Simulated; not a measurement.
# BP (F-43m): C_P, q = 0, part 2 of 2

One charge state (0) of a substitutional impurity in BP (F-43m), run in a cell of 54 host atoms with 1 P taken out and 1 C put in.

Plane-wave PAW DFT, r2SCAN; relaxation and single points of a defect supercell.

So far: The starting structure; Relaxing the atoms, r2SCAN.

## (2) Relaxing the atoms, r2SCAN (continued)

Level of this step: plane-wave PAW DFT, r2SCAN; relaxation of all atoms of a defect supercell; PAW set soft_1.

Step by step:

| step | energy less that of the first step (eV) | largest force component (eV/Å) |
| --- | --- | --- |
| 1 | 0.0000 | 2.0528 |
| 2 | -2.0249 | 1.0562 |
| 3 | -2.4796 | 0.2139 |
| 4 | -2.4857 | 0.0330 |
| 5 | -2.4860 | 0.0077 |
| 6 | -2.4860 | 0.0021 |
| 7 | -2.4860 | 0.0015 |
| 8 | -2.4860 | 0.0023 |
| 9 | -2.4860 | 0.0051 |
| 10 | -2.4860 | 0.0095 |

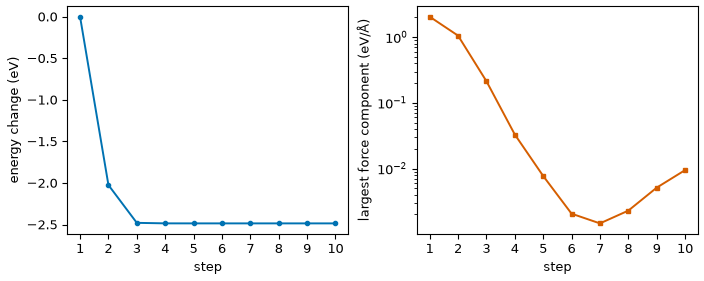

Energy and largest force along the relaxation.

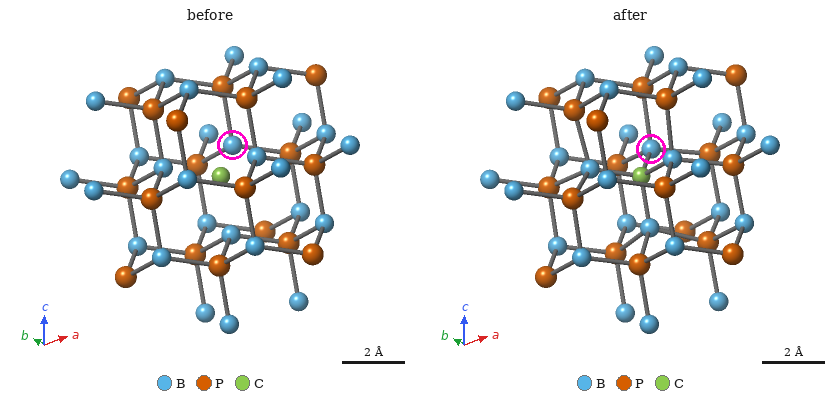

Before and after: the atoms that start within 5 Å of the centre. B35, which moves most, is ringed if it is among them.

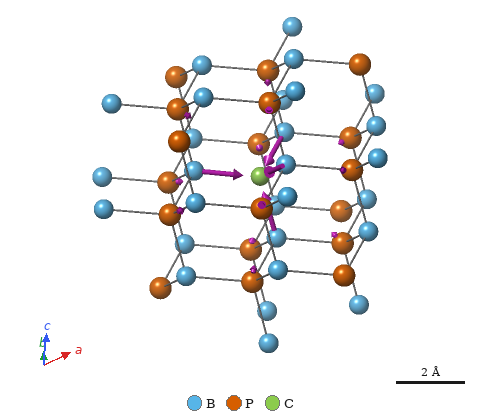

Displacements in the relaxation from the typed sites near the centre, exaggerated, the mean shift taken out; the longest in the cell stands for 0.24 Å.

The atoms that moved most (Å, from the sites as typed, ahead of the random displacement, the mean shift of all atoms taken out):

| atom | dx | dy | dz | length |
| --- | --- | --- | --- | --- |
| B35 | -0.138 | -0.140 | -0.141 | 0.242 |
| B33 | 0.135 | 0.133 | -0.140 | 0.236 |
| B29 | 0.135 | -0.139 | 0.130 | 0.233 |
| B17 | -0.136 | 0.131 | 0.129 | 0.229 |
| P46 | -0.002 | 0.033 | 0.033 | 0.047 |
| P4 | 0.032 | 0.000 | 0.033 | 0.046 |
| P8 | 0.031 | 0.032 | 0.001 | 0.045 |
| P48 | -0.028 | 0.004 | 0.032 | 0.042 |

The largest force component ends at 0.0095 eV/Å, within the tolerance of 0.02 eV/Å. The energy fell by 2.49 eV, counted from the randomly displaced start.

Neighbours of C10 at the end:

| atom | distance (Å) |
| --- | --- |
| B35 | 1.710 |
| B33 | 1.728 |
| B29 | 1.734 |
| B17 | 1.744 |
| P28 | 3.160 |
| P16 | 3.162 |
| P12 | 3.163 |
| P26 | 3.165 |
| P22 | 3.166 |
| P14 | 3.167 |
| P6 | 3.169 |
| P8 | 3.170 |
| P52 | 3.170 |
| P4 | 3.171 |
| P48 | 3.172 |
| P46 | 3.174 |

## (3) Levels and charges at this geometry

This run also reports how far each state near the gap is spread, and the spin density at the nuclei.

Contents of q0_M1.point/input.yaml:

```yaml
crystal:
  checkpoint: "../q0_M1.relax.run"
  host: checkpoint
basis:
  ecutwfc: 500
  xc_grid: 2
hamiltonian:
  xc: r2scan
  pseudopotentials: { kind: paw, paw: { folder: soft_1 } }
kpoints:
  mp_grid: { grid: [2, 2, 2], shift: [0.5, 0.5, 0.5] }
magnetization:
  spin_polarized: true
  initial_magnetization: 1
  spin_locking: { lock_magnetization: hard }
scf:
  occupations: { method: fixed }
  max_iter: 100
output:
  forces: true
  eigenvalues: true
  charged_corrections:
    epsilon: 9.31
    static_epsilon: 9.42
    defect_position: [0.25, 0.583333, 0.583333]
  eigenstates: { localisation: true }
  populations: true
  efg: {}
checkpoint:
  read: "../q0_M1.relax.run"
  write: "../q0_M1.point.run"
  compress: false
  write_wavefunctions: false
  write_every: 100000
```

Launch:

```bash
$ dft run input.yaml --threads 4 --pin off --max-ram 7536MiB --backend cpu --events-out ev --progress --plain --runs-dir out
```

Numbers of over 12 decimals in the logs are rounded to 6 here.

Output:

```text
[...]
crystal.checkpoint: the structure is that of <dir>, a `relax` run, at its step 10: its result, under r2scan at a charge of 0 e; 54 atoms read, 0 with a starting moment; crystal.structure_sha256 for this input is
[...]
Crystal: 54 atoms, lattice volume = 630.129 Å³
Basis set: ecut = 500 eV, 16049 PW (Γ), exchange–correlation on 144×144×144 points (8 copies of the dense FFT grid, shifted against one another)
Bands: 162, of which v1, the nominal top of the filled ones, is band 108 counted from 1 (107 counted from 0)
Symmetry: 1 space group operations
[...]
k-points: 4 of 8 (time reversal used)
[...]
Stability of the state it starts from, as read at its close in the collinear treatment: not read, because the mixer in use, unlike msr1, does not test its closes by its own steps (another_mixer); its run was given moments
Starting moments: Σ|m| = 1 μB on 54 of 54 sites; this step starts from the density that it was given
[...]
SCF iter   1: F=—  HF=-24240.114442 eV  |F-HF|=—  |Δ(HF+E_count)|=         —  Δρ=3.24e-7 (↑2.87e-7 ↓3.24e-7)  dr2=1.67e-9  dr2_τ=3.75e-12  dr2_m=7.21e-12  M=1.000 μB ∫|m|=1.074 μB  β_m=1.20  ethr=2.49e-12  ⟨swp⟩=3.5  Hψ=3062  notcnv=0
[...]
SCF iter   2: F=-24240.114442 eV  HF=-24240.114442 eV  |F-HF|=2.33e-10  |Δ(HF+E_count)|=  3.02e-10  Δρ=2.35e-7 (↑2.32e-7 ↓2.35e-7)  dr2=9.68e-10  dr2_τ=1.95e-12  dr2_m=3.65e-13  M=1.000 μB ∫|m|=1.074 μB  ethr=1.00e-12  ⟨swp⟩=1.0  Hψ=1328  notcnv=0
SCF 1 converged in 2 iterations: F = -24240.114442 eV  dr2 = 9.68e-10
[...]
this state was not tested for a lower state beside it, because the mixer in use, unlike msr1, does not test its closes by its own steps (another_mixer; see scf.mixing.algorithm and scf.lower_state_search)
SCF converged after 2 iterations
Magnetization: 1.0000 μB (108.0000 up, 107.0000 down)
Absolute magnetization: 1.0753 μB (∫|ρ↑−ρ↓|, with the PAW one-centre terms)
[...]
Per-site moments (μB) at R_I (Å): [(0.00991367, 0.809014), (0.010184, 0.805942), (0.014474, 0.809070), [... 51 left out ...]
Free energy (F): -24240.114442 eV
[...]
Internal energy: -24240.114442 eV  (E = F + TS)
E sigma→0 (E₀):  -24240.114442 eV
Fermi energy:    8.933177 (↑ 8.905446, ↓ 8.933177) eV
[...]
--- Forces (eV/Å), atoms counted from 1 ---
  atom   1  B     -0.00080433    -0.00044971     0.00040699
  atom   2  P     -0.00156637     0.00230445    -0.00067778
  [... 1 atom left out ...]
  atom   4  P      0.00068583    -0.00116957    -0.00299844
  [... 3 atoms left out ...]
  atom   8  P      0.00577400     0.00336919     0.00016651
  [... 1 atom left out ...]
  atom  10  C      0.00632269    -0.00019108    -0.00947518
  [... 6 atoms left out ...]
  atom  17  B     -0.00771030     0.00259285     0.00638767
  [... 11 atoms left out ...]
  atom  29  B     -0.00155229    -0.00062475     0.00292016
  [... 3 atoms left out ...]
  atom  33  B     -0.00650575    -0.00659232     0.00684008
  [... 1 atom left out ...]
  atom  35  B     -0.00289087     0.00140965     0.00443102
  [... 10 atoms left out ...]
  atom  46  P      0.00510464    -0.00079299    -0.00451502
  [... 1 atom left out ...]
  atom  48  P      0.00541248     0.00010420    -0.00232974
  [... 3 atoms left out ...]
  atom  52  P      0.00268966    -0.00045616     0.00006902
  [... 2 atoms left out ...]
  max |Σ_I F_I| component: 3.23e-3 eV/Å
--- PAW observables at the nuclei: V_zz in 10²¹ V/m², potentials from the cell's mean, atoms counted from 1 ---
  [... 6 lines on atoms farther from the defect left out ...]
  atom   4  P  V_zz =    -1.274140   η = 0.7098   by run symmetry: allowed
            electrostatic potential = -1494.911792 V   contact ρ = 16084.639786 e/Å³   contact ρ_s (e/Å³): all electrons +0.001210, valence -0.000650
  [... 6 lines on atoms farther from the defect left out ...]
  atom   8  P  V_zz =    -1.268269   η = 0.5245   by run symmetry: allowed
[...]
atom  10  C  V_zz =    -0.337380   η = 0.9117   by run symmetry: allowed
[...]
atom  17  B  V_zz =    -0.563425   η = 0.1438   by run symmetry: allowed
[...]
atom  29  B  V_zz =    -0.649691   η = 0.2097   by run symmetry: allowed
[...]
atom  33  B  V_zz =    -0.696470   η = 0.2144   by run symmetry: allowed
[...]
atom  35  B  V_zz =    -0.822386   η = 0.1105   by run symmetry: allowed
[...]
atom  46  P  V_zz =    -1.272332   η = 0.9656   by run symmetry: allowed
[...]
atom  48  P  V_zz =    +1.107284   η = 0.6820   by run symmetry: allowed
[...]
atom  52  P  V_zz =    +1.055365   η = 0.5977   by run symmetry: allowed
[...]
--- Band table (eV; the first three rows and the last of 8) ---
[...]
[... further k-points left out ...]
--- Löwdin populations: 54 sites ---
  site symbol       q [e]    m [muB]
     0      B      3.6267     0.0159
     1      P      4.2924     0.0177
  [... 1 atom left out ...]
     3      P      4.3359     0.0134
  [... 3 atoms left out ...]
     7      P      4.3368     0.0132
  [... 1 atom left out ...]
     9      C      4.2850     0.0388
  [... 6 atoms left out ...]
    16      B      3.3782     0.0265
  [... 11 atoms left out ...]
    28      B      3.3752     0.0249
  [... 3 atoms left out ...]
    32      B      3.3732     0.0241
  [... 1 atom left out ...]
    34      B      3.3671     0.0243
  [... 10 atoms left out ...]
    45      P      4.3345     0.0135
  [... 1 atom left out ...]
    47      P      4.3344     0.0150
  [... 3 atoms left out ...]
    51      P      4.3345     0.0152
  [... 2 atoms left out ...]
  spilling = 0.007945 (of n_electrons = 215.000000)
```

Run time: 53 s. Hardware: 4 threads of Arm Neoverse V1, shared host; peak memory 3 GiB.

From eigenstates.tsv, first k-point; energies on the run's zero. The participation number counts the atoms that a state is spread over, of 54; bands count from 0.

| spin | band | energy (eV) | occupation | participation | largest share on | share |
| --- | --- | --- | --- | --- | --- | --- |
| down | 101 | 7.644 | 1.00 | 49.6 | B29 | 0.04 |
| down | 102 | 7.656 | 1.00 | 49.1 | B33 | 0.03 |
| down | 103 | 7.969 | 1.00 | 51.2 | B35 | 0.03 |
| down | 104 | 8.017 | 1.00 | 51.3 | B35 | 0.03 |
| down | 105 | 8.072 | 1.00 | 51.7 | C10 | 0.03 |
| down | 106 | 8.933 | 1.00 | 52.2 | C10 | 0.03 |
| down | 107 | 8.993 | 0.00 | 51.8 | C10 | 0.03 |
| down | 108 | 10.926 | 0.00 | 52.9 | P20 | 0.02 |
| down | 109 | 10.927 | 0.00 | 52.9 | P42 | 0.02 |
| down | 110 | 10.938 | 0.00 | 52.8 | P32 | 0.02 |
| down | 111 | 11.242 | 0.00 | 50.7 | B37 | 0.03 |
| up | 102 | 7.583 | 1.00 | 48.2 | P18 | 0.03 |
| up | 103 | 7.921 | 1.00 | 51.4 | B35 | 0.03 |
| up | 104 | 7.941 | 1.00 | 51.5 | B35 | 0.03 |
| up | 105 | 8.060 | 1.00 | 51.8 | C10 | 0.03 |
| up | 106 | 8.878 | 1.00 | 52.4 | C10 | 0.03 |
| up | 107 | 8.905 | 1.00 | 52.2 | C10 | 0.03 |
| up | 108 | 10.903 | 0.00 | 52.9 | P42 | 0.02 |
| up | 109 | 10.909 | 0.00 | 52.9 | P20 | 0.02 |
| up | 110 | 10.920 | 0.00 | 52.8 | P32 | 0.02 |
| up | 111 | 11.223 | 0.00 | 50.8 | B37 | 0.03 |
| up | 112 | 11.266 | 0.00 | 49.7 | P20 | 0.03 |

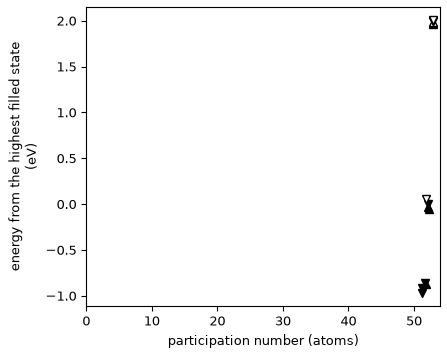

States next to the filling edge at the first k-point: energy against spread. Filled marks are occupied, open marks empty; triangles up and down are the spins.

Valence electrons by atom (Löwdin), nearest atoms first, with the excess over far atoms of the same element, which can also hold differences between inequivalent host sites (the log counts sites from 0):

| atom | distance from the centre (Å) | electrons | excess |
| --- | --- | --- | --- |
| C10 | 0.02 | 4.285 | - |
| B35 | 1.72 | 3.367 | -0.254 |
| B33 | 1.73 | 3.373 | -0.248 |
| B17 | 1.73 | 3.378 | -0.243 |
| B29 | 1.73 | 3.375 | -0.246 |
| P46 | 3.16 | 4.335 | 0.038 |
| P8 | 3.16 | 4.337 | 0.040 |
| P52 | 3.16 | 4.335 | 0.038 |

The atoms' spheres hold 0.58 of the 1 μB, none over 0.03 μB.

Isotropic hyperfine couplings from the contact spin densities (Fermi contact term with core polarisation, no dipolar part), the largest:

| atom | isotope | distance from the centre (Å) | contact spin density (e/Å³) | A (MHz) |
| --- | --- | --- | --- | --- |
| P28 | 31P | 3.18 | 0.0207 | 5.5 |
| P26 | 31P | 3.17 | 0.0151 | 4.1 |
| P2 | 31P | 5.55 | 0.0147 | 3.9 |
| P44 | 31P | 5.55 | 0.0138 | 3.7 |
| P38 | 31P | 5.55 | 0.0137 | 3.7 |
| P16 | 31P | 3.17 | 0.0136 | 3.6 |
| P40 | 31P | 5.55 | 0.0132 | 3.6 |
| P14 | 31P | 3.17 | 0.0129 | 3.5 |
| P22 | 31P | 3.17 | 0.0121 | 3.3 |
| C10 | 13C | 0.02 | 0.0190 | 3.2 |

From the caveats of place-levels on the r2SCAN run of this state at a 2×2×2 shifted mesh, each cut to its opening words:

- charge 0 (1 μB): a band-filling correction moves a carrier to the host's band edge, which changes its energy by -0.069 eV
- charge 0 (1 μB): its alignment with the host at atomic sites is doubtful: the mean over the far sites moves by -0.0774 eV from their farther parts to their nearer, more than [...]
- charge 0 (1 μB): filled levels lie above empty ones at the fixed electron count
- charge 0 (1 μB): flagged: stability check not made

## (4) Summary of results

- charge: 0
- total moment: 1.00 μB, locked in the input
- energy gained in the first finished relaxation of this state as set up: 2.49 eV, from the randomly displaced start
- largest displacement from the ideal sites: 0.24 Å
- neighbours of C10: B 1.71, B 1.73, B 1.73, B 1.74, P 3.16, P 3.16, P 3.16, P 3.16, P 3.17, P 3.17, P 3.17, P 3.17, P 3.17, P 3.17 Å
- move of C10 off its site: 0.01 Å
- states at the filling edge: highest filled above lowest empty

**Reading.** At charge 0 the cell relaxes by 2.49 eV from its start (a figure that depends in part on that start) in its first finished relaxation; after the last one (r2SCAN) atoms stand up to 0.24 Å from the ideal sites. place-levels (r2SCAN) holds charge 0 at 1 μB, and puts (+1/0) at -0.03 eV (with band filling) (no change of the lowest state) and (0/−1) at -0.04 eV (with band filling) (no change of the lowest state) above the valence top, with a gap of 1.41 eV. The energy fell by 2.486 eV from the randomly displaced start; against the sites as typed, B35 ends farthest off, by 0.24 Å, once the mean shift is taken out. Under r2SCAN at a 2×2×2 shifted mesh, the highest filled level lies above the lowest empty one, over k-points or spin channels, which fixed occupations don't describe. Under r2SCAN at a 2×2×2 shifted mesh, the place-levels run that reads this state adds a band-filling term of -0.07 eV, which it does where it finds carriers beyond a band edge of the host. Under r2SCAN the spin or a carrier reads as spread out; as far as it is, those hyperfine couplings shrink as the cell grows and aren't those of a centre alone. Limits: r2SCAN makes the gap too small and tends to spread out bound carriers.

[Logs are printed without paths, hosts, clocks, repeated set-up lines and the standing remarks that a program may print on its own settings, such as how far it seeks lower states.]

[Hosts, paths, dates, database ids (printed as entryN), source tags and the programs' standing remarks are cut or masked in the printed files.]

[A defect's name tells the site on which it was built; relaxed atoms can leave that site.]

[For some hosts the program warned that the k-mesh of the response run may be too coarse for force constants and the static dielectric constant; such warnings are not shown here.]
